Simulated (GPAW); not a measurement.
# A resonance of the S K edge of CaS (Oldhamite, Fm-3m) against bond length

The cell was scaled uniformly, with the atoms at fixed fractional places, and the S K spectrum of atom 2 (6 Ca at 2.84 Å (octahedral, site symmetry m-3m) at V × 1) was computed each time (GPAW, PBE, full core hole (charged cell), 8-atom cell with 5.7 Å between holes, 4×4×4 k points, dipole transitions, Gaussian full width 0.9 eV up to 4 eV, rising linearly to 3.5 eV at 25 eV). One of the maxima over 12 eV that can be followed through the series is drawn at random; its energy counts from each run's own zero, the lowest empty level, and is refined by a parabola through three grid points.

| volume | nearest distance R (Å) | maximum (eV) |
| --- | --- | --- |
| V × 1 | 2.843 | ? |
| V × 1.03 | 2.871 | 15.78 |
| V × 1.06 | 2.899 | 15.44 |
| V × 1.09 | 2.926 | 15.11 |

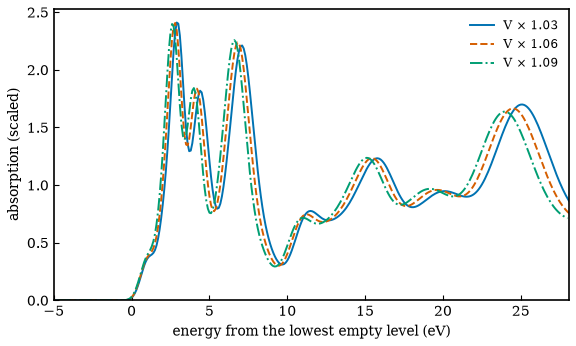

The spectra of the runs whose value is given.

The database entry behind the starting cell differs from later determinations by our own check (0.1 to 0.3 % short, probably kX units), so it need not match the best structure at ambient conditions.

Question: A scattering resonance should follow E = a + b/R². Fit this to the given rows and predict the maximum at V × 1.

With x = 1/R²: 0.12132, 0.11899 and 0.11680 Å⁻², mean 0.11904; the mean of E is 15.443 eV. Σ(x − x̄)(E − Ē) = 0.001514 and Σ(x − x̄)² = 1.022e-05, so b = 148.2 eV Å² and a = 15.443 − 148.2 × 0.11904 = -2.20 eV. The line passes the given rows within 0.00 eV. At R = 2.843 Å, x = 0.12372 and E = 16.14 eV. The run gives 16.14 eV: the extrapolation misses by -0.00 eV, against a total move of 1.03 eV over the series. The offset a shouldn't be read as the rule's energy origin: the zero itself moves with volume. Over so small a range of R any smooth trend fits this form. The holes are only 5.7 Å apart, so the shape is probably not converged with cell size; no larger cell was run here. The mesh is coarse (0.28 Å⁻¹ between points), so small maxima may be mesh ripples.

Measured cost of this study's runs, whether or not they are used above (GPAW, PBE, CaS, cutoff 430 eV), all on 2 MPI ranks of Arm Neoverse V2, shared host:

| run | atoms | k-mesh | spectrum's k-mesh | empty bands | core hole | wall time |
| --- | --- | --- | --- | --- | --- | --- |
| SCF | 2 | 8×8×8 | – | – | – | 5.9 s |
| core-level spectrum | 8 | 3×3×3 | 4×4×4 | 112 | FCH | 64 s |
| core-level spectrum | 8 | 3×3×3 | 4×4×4 | 115 | FCH | 66 s |
| core-level spectrum | 8 | 3×3×3 | 4×4×4 | 119 | FCH | 70 s |
| core-level spectrum | 8 | 3×3×3 | 4×4×4 | 122 | FCH | 75 s |

[Hosts, paths, dates, database ids (printed as entryN), source tags and the programs' standing remarks are cut or masked in the printed files.]

[Lists of maxima count a maximum above −3 eV only where it reaches 4 % of the highest in the window and stands out from its surroundings by 2 % of it (1.5 % where it reaches 55 %); shoulders and weaker maxima are passed over, and of the rest the first, up to two pre-edge ones and the few strongest are named.]
